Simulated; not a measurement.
**Geometry relaxation of CH9ClSi2**

CH9ClSi2, computed with RKS PBE0-D4/def2-TZVP.

The geometry is a transition state displaced along its imaginary mode. The reaction was set up to form Si1–Si7 and Cl2–H6 and to break Si1–Cl2 and H6–Si7 (atoms counted from 1 in the order of the input); sticks are drawn by distance alone. Figures and captions count atoms from 1; the log counts them from 0 in places.

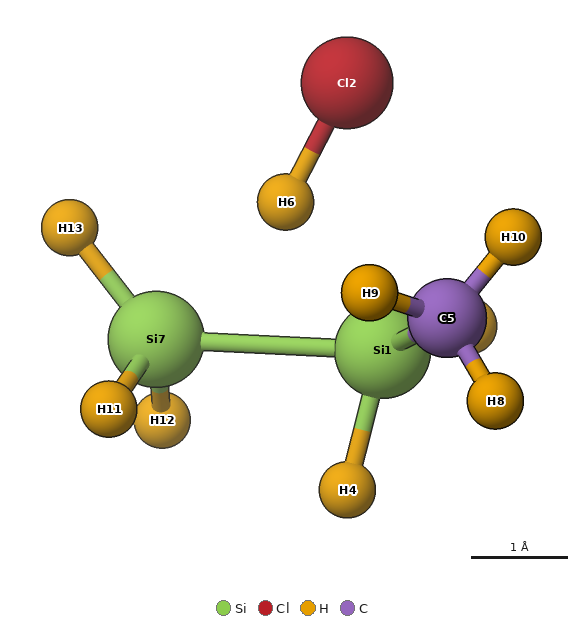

Figure 1. The input geometry (ball-and-stick view, seen at a tilt; atoms are numbered from 1 in the order of the input). Bond lengths as drawn: Cl–H 1.41 Å, C–H 1.07 to 1.09 Å, C–Si 1.85 Å, H–Si 1.47 to 1.50 Å and Si–Si 2.42 Å.

Summary

```tsv
quantity	value
outcome	converged
total energy	−29451.0559 eV
mean-field energy	−29450.8191 eV
dispersion energy	−0.2368 eV
SCF solution under orbital rotations	stable
largest force (length of the vector) at the end	0.003 eV/Å
dipole moment	1.20 D
hardware	8 threads of Intel Xeon @ 2.90GHz, 31 GiB of memory available, shared host
wall time	32 s (CPU time 3.3 min)
peak memory	0.62 GiB
```

Input file
```yaml
crystal:
  periodic: [false, false, false]
  atoms:
    - {symbol: Si, position_ang: [0.033990, -0.687526, -0.417578]}
    - {symbol: Cl, position_ang: [2.250748, 0.329568, 0.994136]}
    - {symbol: H, position_ang: [1.115628, -1.363323, -1.205627]}
    - {symbol: H, position_ang: [-1.182343, -0.659974, -1.294046]}
    - {symbol: C, position_ang: [-0.471445, -1.452322, 1.187509]}
    - {symbol: H, position_ang: [1.193437, 0.682882, 0.137376]}
    - {symbol: Si, position_ang: [-0.174873, 1.679456, -0.879846]}
    - {symbol: H, position_ang: [-1.235400, -2.177554, 1.023788]}
    - {symbol: H, position_ang: [-0.846992, -0.687519, 1.868111]}
    - {symbol: H, position_ang: [0.375269, -1.924564, 1.686355]}
    - {symbol: H, position_ang: [-1.544070, 1.854361, -0.322254]}
    - {symbol: H, position_ang: [-0.153562, 1.563492, -2.344574]}
    - {symbol: H, position_ang: [0.639614, 2.842823, -0.433351]}
basis:
  gaussian: {orbitals: def2-TZVP}
hamiltonian: {xc: pbe0, dispersion: d4}
relax: {f_tol: 0.005, max_steps: 200}
```

Command:
```bash
dft run in.yaml --threads 8 --pin off --events-out ev --progress --plain --max-ram 19148MiB
```

What the program printed
```
Functional definition: PBE0
  name "PBE0"
  cite "Adamo & Barone, J. Chem. Phys. 110, 6158 (1999) doi:10.1063/1.478522"
  cite "Perdew, Burke & Ernzerhof, Phys. Rev. Lett. 77, 3865 (1996) doi:10.1103/PhysRevLett.77.3865"
  parent pbe
  parameter a = 0.25
  parameter kappa = 0.804
  parameter beta = 0.06672455060314922
  exchange = (1 - a)*pbe_x(kappa = kappa, mu = beta*pi^2/3) + a*exact_x
  correlation = pbe_c(beta = beta)
1380 factors; their error is unknown
mean field evaluation 1: about -29444.5416 eV, gradient 4.7e1 eV
mean field evaluation 2: about -29442.8396 eV, gradient 5.0e1 eV
mean field evaluation 4: about -29449.6117 eV, gradient 1.6e0 eV
mean field evaluation 8: about -29449.6180 eV, gradient 7.9e-2 eV
mean field evaluation 16: about -29449.7167 eV, gradient 7.7e-5 eV
mean field -29449.71672135 eV, -1082.2571277746 hartree, gradient 7.7e-5 eV, S^2 0.000000; 0 other end points of the search recorded, 0 dependent functions left out
the calculation of the forces begins
reference -29449.71675812 eV, -1082.2571291259 hartree; 30, 30 occupied and 166, 166 virtual orbitals, 1380 factors
relax step   1: F+E_penalty+E_count = -29449.98850562 eV  Δ(F+E_penalty+E_count) = +0.000e0 eV  max|allowed force component| = 1.111e0 eV/Å  Δτ_max = 0.0000 Å  (26 SCF iters, accepted)
these checks for a lower state are left out or cut short: starts, cluster_reference, orbital_swaps, neighbouring_geometries, increment
1380 factors; their error is unknown
mean field -29450.10187997 eV, -1082.2712820927 hartree, gradient 9.8e-6 eV, S^2 0.000000; 0 other end points of the search recorded, 0 dependent functions left out
[... from here on the field's lines of each further geometry are left out, up to the last ...]
relax step   2: F+E_penalty+E_count = -29450.36798393 eV  Δ(F+E_penalty+E_count) = -3.795e-1 eV  max|allowed force component| = 1.320e0 eV/Å  Δτ_max = 0.1927 Å  (28 SCF iters, accepted)
relax step   3: F+E_penalty+E_count = -29450.64793953 eV  Δ(F+E_penalty+E_count) = -2.800e-1 eV  max|allowed force component| = 1.560e0 eV/Å  Δτ_max = 0.1965 Å  (28 SCF iters, accepted)
relax step   4: F+E_penalty+E_count = -29450.84308486 eV  Δ(F+E_penalty+E_count) = -1.951e-1 eV  max|allowed force component| = 4.226e-1 eV/Å  Δτ_max = 0.1948 Å  (28 SCF iters, accepted)
relax step   5: F+E_penalty+E_count = -29450.92498762 eV  Δ(F+E_penalty+E_count) = -8.190e-2 eV  max|allowed force component| = 2.055e-1 eV/Å  Δτ_max = 0.1949 Å  (28 SCF iters, accepted)
relax step   6: F+E_penalty+E_count = -29450.97609666 eV  Δ(F+E_penalty+E_count) = -5.111e-2 eV  max|allowed force component| = 1.128e-1 eV/Å  Δτ_max = 0.1912 Å  (27 SCF iters, accepted)
relax step   7: F+E_penalty+E_count = -29450.98932671 eV  Δ(F+E_penalty+E_count) = -1.323e-2 eV  max|allowed force component| = 6.440e-1 eV/Å  Δτ_max = 0.1939 Å  (28 SCF iters, accepted)
relax step   8: F+E_penalty+E_count = -29451.00548685 eV  Δ(F+E_penalty+E_count) = -1.616e-2 eV  max|allowed force component| = 3.751e-1 eV/Å  Δτ_max = 0.0730 Å  (27 SCF iters, accepted)
relax step   9: F+E_penalty+E_count = -29451.02157994 eV  Δ(F+E_penalty+E_count) = -1.609e-2 eV  max|allowed force component| = 2.478e-1 eV/Å  Δτ_max = 0.1951 Å  (28 SCF iters, accepted)
relax step  10: F+E_penalty+E_count = -29451.03466326 eV  Δ(F+E_penalty+E_count) = -1.308e-2 eV  max|allowed force component| = 2.356e-1 eV/Å  Δτ_max = 0.0895 Å  (27 SCF iters, accepted)
relax step  11: F+E_penalty+E_count = -29451.04037295 eV  Δ(F+E_penalty+E_count) = -5.710e-3 eV  max|allowed force component| = 3.000e-1 eV/Å  Δτ_max = 0.1206 Å  (27 SCF iters, accepted)
relax step  12: F+E_penalty+E_count = -29451.02288089 eV  Δ(F+E_penalty+E_count) = +1.749e-2 eV  max|allowed force component| = 5.547e-1 eV/Å  Δτ_max = 0.2000 Å  (27 SCF iters, rejected (line search))
relax step  13: F+E_penalty+E_count = -29451.05259248 eV  Δ(F+E_penalty+E_count) = -1.222e-2 eV  max|allowed force component| = 3.329e-2 eV/Å  Δτ_max = 0.1000 Å  (28 SCF iters, accepted)
relax step  14: F+E_penalty+E_count = -29451.05250302 eV  Δ(F+E_penalty+E_count) = +8.946e-5 eV  max|allowed force component| = 1.137e-1 eV/Å  Δτ_max = 0.1000 Å  (26 SCF iters, rejected (line search))
relax step  15: F+E_penalty+E_count = -29451.05441427 eV  Δ(F+E_penalty+E_count) = -1.822e-3 eV  max|allowed force component| = 1.450e-2 eV/Å  Δτ_max = 0.0500 Å  (28 SCF iters, accepted)
relax step  16: F+E_penalty+E_count = -29451.05527734 eV  Δ(F+E_penalty+E_count) = -8.631e-4 eV  max|allowed force component| = 2.412e-2 eV/Å  Δτ_max = 0.0500 Å  (27 SCF iters, accepted)
relax step  17: F+E_penalty+E_count = -29451.05549806 eV  Δ(F+E_penalty+E_count) = -2.207e-4 eV  max|allowed force component| = 4.142e-2 eV/Å  Δτ_max = 0.0348 Å  (27 SCF iters, accepted)
relax step  18: F+E_penalty+E_count = -29451.05563031 eV  Δ(F+E_penalty+E_count) = -1.323e-4 eV  max|allowed force component| = 2.444e-2 eV/Å  Δτ_max = 0.0161 Å  (28 SCF iters, accepted)
relax step  19: F+E_penalty+E_count = -29451.05577829 eV  Δ(F+E_penalty+E_count) = -1.480e-4 eV  max|allowed force component| = 4.987e-3 eV/Å  Δτ_max = 0.0206 Å  (28 SCF iters, accepted)
relax step  20: F+E_penalty+E_count = -29451.05581636 eV  Δ(F+E_penalty+E_count) = -3.807e-5 eV  max|allowed force component| = 4.258e-3 eV/Å  Δτ_max = 0.0169 Å  (28 SCF iters, accepted)
relax step  21: F+E_penalty+E_count = -29451.05582006 eV  Δ(F+E_penalty+E_count) = -3.701e-6 eV  max|allowed force component| = 9.029e-3 eV/Å  Δτ_max = 0.0113 Å  (28 SCF iters, accepted)
the calculation of the forces begins
reference -29450.81908800 eV, -1082.2976390018 hartree; 30, 30 occupied and 166, 166 virtual orbitals, 1380 factors
relax step  22: F+E_penalty+E_count = -29451.05583589 eV  Δ(F+E_penalty+E_count) = -1.583e-5 eV  max|allowed force component| = 2.210e-3 eV/Å  Δτ_max = 0.0032 Å  (22 SCF iters, accepted)
```

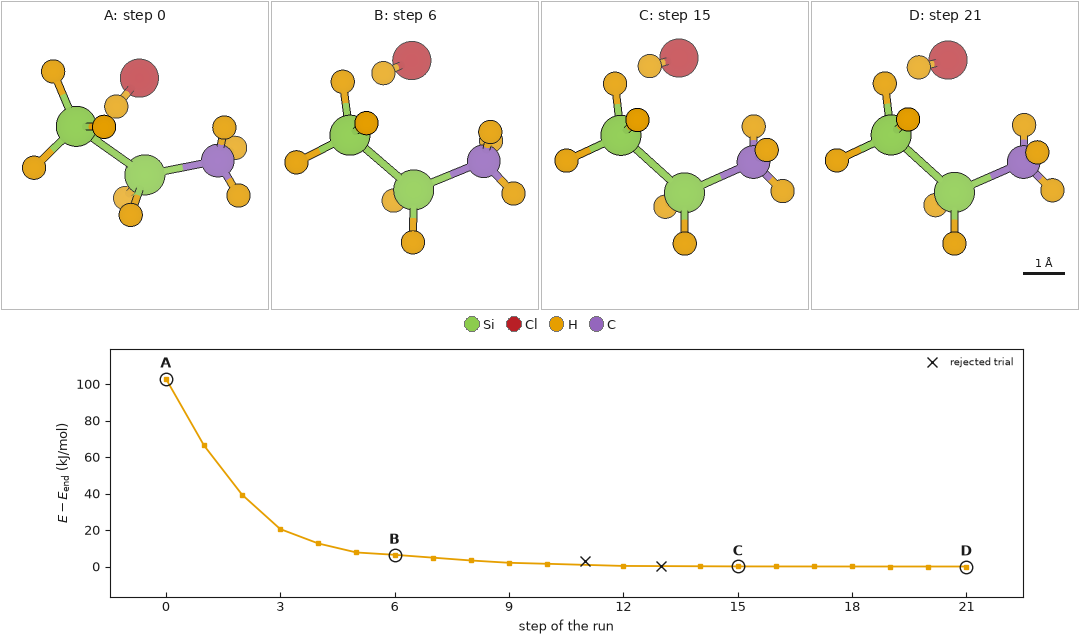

Figure 2. Frames of the relaxation (ball-and-stick view, seen at a tilt) above the curves, on which the letters mark them (the first geometry is step 0 here and step 1 in the log).

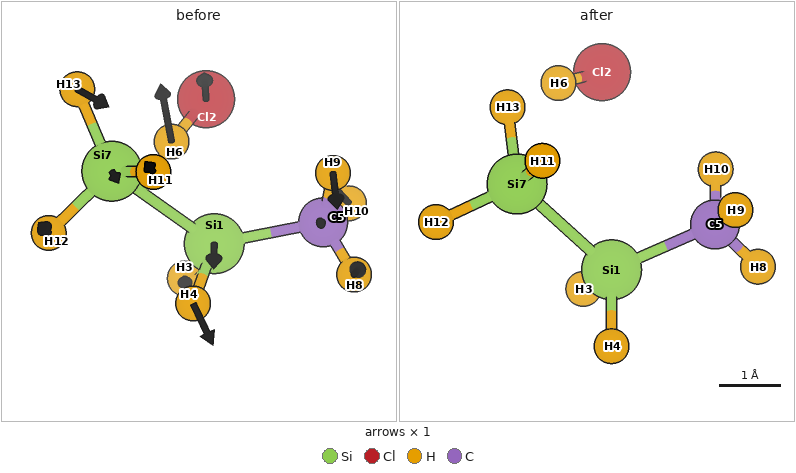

Figure 3. Before (left) and after (right) the relaxation, at one scale (ball-and-stick view, seen at a tilt). The black arrows give the displacements, at true length. After 21 geometry steps the energy has fallen by 103.0 kJ/mol. Largest force component: 1.1 eV/Å at the start, 0.0022 eV/Å at the end. The line search rejected the trial steps at points 11, 13 (counted from 0) and went back. H6 moves most after the best rigid fit: 1.19 Å. By element the largest moves are H 1.19 Å, Cl 0.78 Å, Si 0.56 Å, C 0.19 Å. Distances before and after: Cl2–H6 1.406 → 1.285 Å, Si1–Si7 2.421 → 2.343 Å, C5–H8 1.066 → 1.092 Å, Si1–C5 1.848 → 1.873 Å. Among the angles that change: H4–Si1–Si7 78.5° → 106.9°, Si1–Si7–H13 131.3° → 111.5°, Si1–Si7–H12 96.4° → 111.5°. (Atoms are counted from 1 in the order of the input.)

```
1380 factors; their error is unknown
mean field -29450.81904959 eV, -1082.2976375902 hartree, gradient 1.2e-5 eV, S^2 0.000000; 1 other end points of the search recorded, 0 dependent functions left out
the calculation of the forces begins
reference -29450.81908800 eV, -1082.2976390018 hartree; 30, 30 occupied and 166, 166 virtual orbitals, 1380 factors
Total energy: -29451.05587430 eV, -1082.3063407380 hartree
Atom 0 at    -0.425477    -0.812382    -0.700209 Å, force     0.002019    -0.002033    -0.000252 eV/Å
Atom 1 at     2.981532     0.348650     1.274097 Å, force    -0.000474     0.000219    -0.000293 eV/Å
Atom 2 at     0.821118    -1.369893    -1.293907 Å, force    -0.001225     0.000697     0.001170 eV/Å
Atom 3 at    -1.574289    -1.301117    -1.514713 Å, force     0.000020    -0.000038    -0.000707 eV/Å
Atom 4 at    -0.614445    -1.341841     1.086892 Å, force    -0.000358     0.000631     0.001684 eV/Å
Atom 5 at     2.188877     1.131010     0.632488 Å, force     0.000551    -0.000311    -0.000095 eV/Å
Atom 6 at    -0.372430     1.519264    -0.928855 Å, force    -0.000569     0.001228    -0.000667 eV/Å
Atom 7 at    -0.671374    -2.430527     1.155282 Å, force    -0.001263    -0.001068    -0.000346 eV/Å
Atom 8 at    -1.525309    -0.924770     1.521648 Å, force     0.000082    -0.000498     0.000427 eV/Å
Atom 9 at     0.238062    -1.008072     1.681669 Å, force     0.000879     0.001363    -0.002210 eV/Å
Atom 10 at    -1.579125     2.150418    -0.328341 Å, force     0.000121    -0.000129    -0.000360 eV/Å
Atom 11 at    -0.277531     1.926115    -2.356257 Å, force    -0.000259    -0.000352     0.000591 eV/Å
Atom 12 at     0.810393     2.112948    -0.229794 Å, force     0.000477     0.000291     0.001058 eV/Å
Dipole moment:    -0.249127    -0.000775    -0.000604 e Å
```

Trajectory as extended XYZ (Å, eV, eV/Å), 8 of the 22 frames kept, from step=1 to step=22
```
13
Properties=species:S:1:pos:R:3:forces:R:3 step=1 energy=-29449.98851
Si    0.0340   -0.6875   -0.4176   -0.6094  -0.1263  -1.1110
Cl    2.2507    0.3296    0.9941    0.6045   0.1843   0.3483
H     1.1156   -1.3633   -1.2056   -0.2246   0.1804   0.2454
H    -1.1823   -0.6600   -1.2940   -0.1084  -0.2873  -0.1143
C    -0.4714   -1.4523    1.1875    0.8213   0.5798   0.5430
H     1.1934    0.6829    0.1374    0.6736   0.0650   0.5535
Si   -0.1749    1.6795   -0.8798   -0.4053  -0.0526   0.1855
H    -1.2354   -2.1776    1.0238   -0.6777  -0.5887  -0.1893
H    -0.8470   -0.6875    1.8681   -0.1042   0.0291   0.0204
H     0.3753   -1.9246    1.6864    0.0227  -0.0097  -0.0474
H    -1.5441    1.8544   -0.3223   -0.0256   0.0579  -0.1448
H    -0.1536    1.5635   -2.3446   -0.0882   0.1366  -0.3006
H     0.6396    2.8428   -0.4334    0.1213  -0.1684   0.0113
13
Properties=species:S:1:pos:R:3:forces:R:3 step=4 energy=-29450.84309
Si   -0.2139   -0.7129   -0.5945   -0.3195  -0.1797   0.0179
Cl    2.6642    0.4648    1.2453   -0.2290   0.0366  -0.1591
H     1.0045   -1.3055   -1.2038    0.0035   0.0054  -0.0575
H    -1.3965   -1.0401   -1.4775    0.2623  -0.0397   0.1957
C    -0.4850   -1.3902    1.1514   -0.3672  -0.2829  -0.2196
H     1.6232    0.6787    0.4915    0.4226   0.0215   0.2723
Si   -0.3052    1.6133   -0.9212   -0.0507   0.2269  -0.2738
H    -1.2130   -2.2231    1.0777    0.3758   0.3406   0.0995
H    -0.9086   -0.6394    1.8224    0.0253  -0.0258  -0.0256
H     0.4411   -1.7712    1.5915   -0.0871   0.0921  -0.0872
H    -1.6582    2.0189   -0.4312    0.1352   0.0411  -0.0033
H    -0.2801    1.7680   -2.4188    0.0210   0.0262   0.3036
H     0.7275    2.5385   -0.3330   -0.1922  -0.2625  -0.0630
13
Properties=species:S:1:pos:R:3:forces:R:3 step=7 energy=-29450.98933
Si   -0.3473   -0.7891   -0.6752   -0.0129  -0.0539  -0.0640
Cl    2.7879    0.3737    1.3122   -0.5945   0.4886  -0.4879
H     0.9224   -1.2942   -1.2698   -0.0258  -0.0126   0.0173
H    -1.4642   -1.3099   -1.5143   -0.0132   0.0301  -0.0102
C    -0.5435   -1.3590    1.1025    0.1301  -0.1001   0.1060
H     1.9114    1.0701    0.6112    0.6440  -0.4553   0.5075
Si   -0.3828    1.5381   -0.9468   -0.0085   0.0030   0.0547
H    -1.1299   -2.2822    1.1393    0.0434   0.0693  -0.0018
H    -1.0414   -0.6117    1.7243   -0.0206  -0.0334  -0.0319
H     0.4409   -1.5613    1.5392   -0.1409   0.0683  -0.0368
H    -1.6354    2.1266   -0.3954    0.0376  -0.0017  -0.0019
H    -0.2766    1.8857   -2.3876    0.0192   0.0348  -0.0084
H     0.7584    2.2131   -0.2396   -0.0578  -0.0372  -0.0424
13
Properties=species:S:1:pos:R:3:forces:R:3 step=10 energy=-29451.03466
Si   -0.4108   -0.8195   -0.7123   -0.0085  -0.0001   0.0215
Cl    2.9559    0.3984    1.3406   -0.0391   0.0350  -0.0293
H     0.8452   -1.3551   -1.3062   -0.0095  -0.0135  -0.0062
H    -1.5482   -1.3263   -1.5331   -0.0035   0.0093   0.0208
C    -0.5811   -1.3510    1.0813    0.0332  -0.0521   0.1725
H     2.1368    1.1675    0.7136    0.0309  -0.0323   0.0207
Si   -0.4028    1.5112   -0.9509    0.0857   0.0176   0.0123
H    -0.9830   -2.3719    1.1394    0.1038   0.2004   0.0097
H    -1.2528   -0.6840    1.6379    0.0956  -0.1560  -0.1163
H     0.4016   -1.3345    1.5740   -0.2356   0.0113  -0.1032
H    -1.6326    2.1196   -0.3758   -0.0132  -0.0012  -0.0012
H    -0.2838    1.9123   -2.3787   -0.0107   0.0008   0.0121
H     0.7554    2.1330   -0.2297   -0.0291  -0.0192  -0.0134
13
Properties=species:S:1:pos:R:3:forces:R:3 step=13 energy=-29451.05259
Si   -0.4281   -0.8193   -0.7103    0.0278  -0.0197   0.0188
Cl    2.9551    0.3876    1.3262   -0.0128   0.0197  -0.0153
H     0.8035   -1.3875   -1.3247   -0.0066  -0.0042  -0.0054
H    -1.5951   -1.2956   -1.5050   -0.0101  -0.0005  -0.0088
C    -0.5903   -1.3497    1.0801   -0.0030  -0.0113   0.0171
H     2.1660    1.1729    0.6818    0.0152  -0.0231   0.0140
Si   -0.3730    1.5108   -0.9403   -0.0078   0.0087   0.0014
H    -0.7934   -2.4220    1.1436    0.0108   0.0333  -0.0078
H    -1.4097   -0.8175    1.5692    0.0053  -0.0261   0.0019
H     0.3319   -1.1439    1.6284   -0.0266   0.0162  -0.0168
H    -1.5949    2.1289   -0.3572    0.0011   0.0080   0.0041
H    -0.2655    1.9180   -2.3665    0.0048  -0.0001  -0.0018
H     0.7935    2.1170   -0.2252    0.0019  -0.0010  -0.0015
13
Properties=species:S:1:pos:R:3:forces:R:3 step=16 energy=-29451.05528
Si   -0.4363   -0.8180   -0.7076   -0.0235   0.0241  -0.0171
Cl    2.9683    0.3820    1.3175    0.0071  -0.0065   0.0044
H     0.7936   -1.3872   -1.3242    0.0052  -0.0005   0.0073
H    -1.6027   -1.2942   -1.5054    0.0044   0.0020   0.0080
C    -0.5989   -1.3459    1.0822    0.0094  -0.0072  -0.0019
H     2.1697    1.1508    0.6673   -0.0053   0.0044  -0.0059
Si   -0.3710    1.5144   -0.9371    0.0131  -0.0124   0.0050
H    -0.7071   -2.4308    1.1462    0.0095  -0.0075   0.0094
H    -1.4731   -0.8890    1.5504   -0.0063   0.0062  -0.0091
H     0.2886   -1.0561    1.6483   -0.0049  -0.0048   0.0061
H    -1.5792    2.1502   -0.3440    0.0016  -0.0015  -0.0084
H    -0.2606    1.9187   -2.3641   -0.0088   0.0038   0.0028
H     0.8085    2.1049   -0.2294   -0.0016  -0.0001  -0.0004
13
Properties=species:S:1:pos:R:3:forces:R:3 step=19 energy=-29451.05578
Si   -0.4318   -0.8136   -0.7031    0.0030  -0.0028  -0.0044
Cl    2.9768    0.3599    1.2930    0.0038  -0.0036   0.0029
H     0.8070   -1.3772   -1.3074    0.0000   0.0024   0.0027
H    -1.5888   -1.2970   -1.5090   -0.0014   0.0011   0.0000
C    -0.6078   -1.3440    1.0849   -0.0013  -0.0018   0.0050
H     2.1832    1.1397    0.6498   -0.0032   0.0028  -0.0043
Si   -0.3708    1.5177   -0.9330   -0.0048   0.0024   0.0001
H    -0.6762   -2.4322    1.1515    0.0002   0.0009   0.0006
H    -1.5088   -0.9180    1.5313   -0.0007  -0.0001  -0.0022
H     0.2551   -1.0209    1.6705    0.0006   0.0006  -0.0012
H    -1.5774    2.1529   -0.3361    0.0015  -0.0017  -0.0006
H    -0.2721    1.9227   -2.3608    0.0008  -0.0002   0.0016
H     0.8114    2.1097   -0.2316    0.0016   0.0000   0.0000
13
Properties=species:S:1:pos:R:3:forces:R:3 step=22 energy=-29451.05584
Si   -0.4255   -0.8124   -0.7002    0.0020  -0.0020  -0.0003
Cl    2.9815    0.3487    1.2741   -0.0005   0.0002  -0.0003
H     0.8211   -1.3699   -1.2939   -0.0012   0.0007   0.0012
H    -1.5743   -1.3011   -1.5147    0.0000   0.0000  -0.0007
C    -0.6144   -1.3418    1.0869   -0.0004   0.0006   0.0017
H     2.1889    1.1310    0.6325    0.0006  -0.0003  -0.0001
Si   -0.3724    1.5193   -0.9289   -0.0006   0.0012  -0.0007
H    -0.6714   -2.4305    1.1553   -0.0013  -0.0011  -0.0003
H    -1.5253   -0.9248    1.5216    0.0001  -0.0005   0.0004
H     0.2381   -1.0081    1.6817    0.0009   0.0014  -0.0022
H    -1.5791    2.1504   -0.3283    0.0001  -0.0001  -0.0004
H    -0.2775    1.9261   -2.3563   -0.0003  -0.0004   0.0006
H     0.8104    2.1129   -0.2298    0.0005   0.0003   0.0011
```

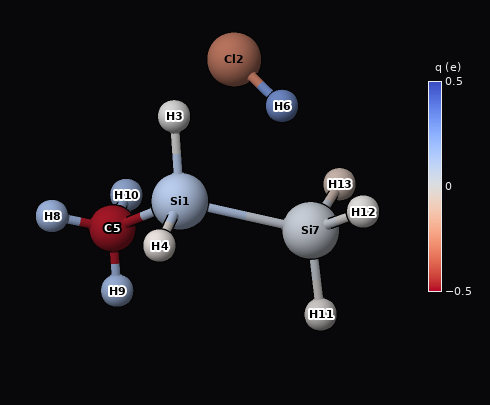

Figure 4. Mulliken charges, as the colour of each atom (ball-and-stick view, seen at a tilt; atoms are numbered from 1 in the order of the input; Mulliken charges depend strongly on the basis). By element: Si +0.03 to +0.10, Cl −0.25, H −0.06 to +0.25 and C −0.48 e.
